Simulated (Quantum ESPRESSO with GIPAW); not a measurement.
# SeO₂: ⁷⁷Se shift tensor and powder pattern

SeO₂ in the orthorhombic space group Pmc2₁. The magnetic shielding tensors come from a GIPAW calculation (PBEsol, Quantum ESPRESSO), after the atoms had been relaxed in the given cell. The plot shows what one of the Se sites, Se(2), would give in a powder that doesn't spin, from the shielding tensor alone; couplings to other nuclei are left out, and 17 ppm of broadening is added. No reference line is used, so all values count from the isotropic shift.

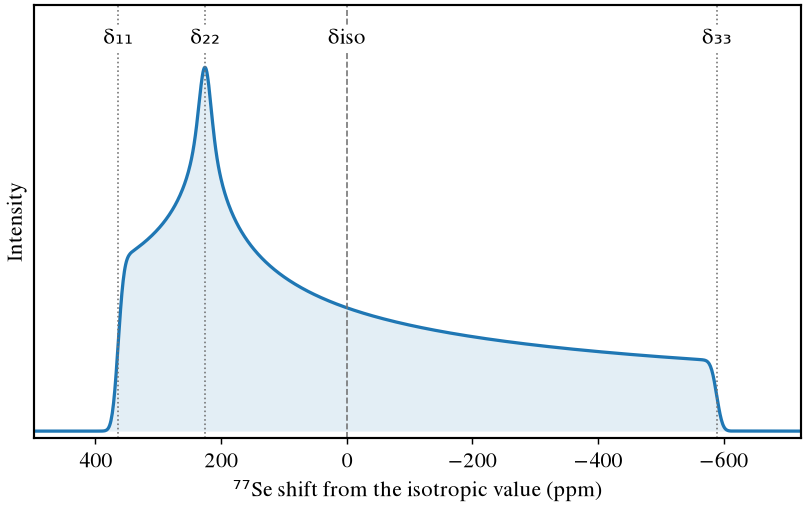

Se(2) has three O at 1.65 to 1.82 Å. The pattern's two ends give δ₁₁ = 363.8 ppm and δ₃₃ = −589.1 ppm, its peak δ₂₂ = 225.3 ppm. The span is 952.9 ppm. Fast spinning at the magic angle would gather all this into one line at zero, the mean of the three.

Measured cost of this study's runs, whether or not they are used above (PBEsol, SeO2, 12 atoms, k-mesh 4×4×3, cutoff 65 Ry), all on 4 MPI ranks of Arm Neoverse V2, shared host:

| program | run | wall time |
| --- | --- | --- |
| Quantum ESPRESSO's pw.x | SCF | 83 s |
| Quantum ESPRESSO's gipaw.x | NMR shieldings | 21 min |

Each time is that of one step. Some steps read the files of earlier runs, which need not all be listed here.

[This study's Quantum ESPRESSO runs used a patched development version (8.0dev).]
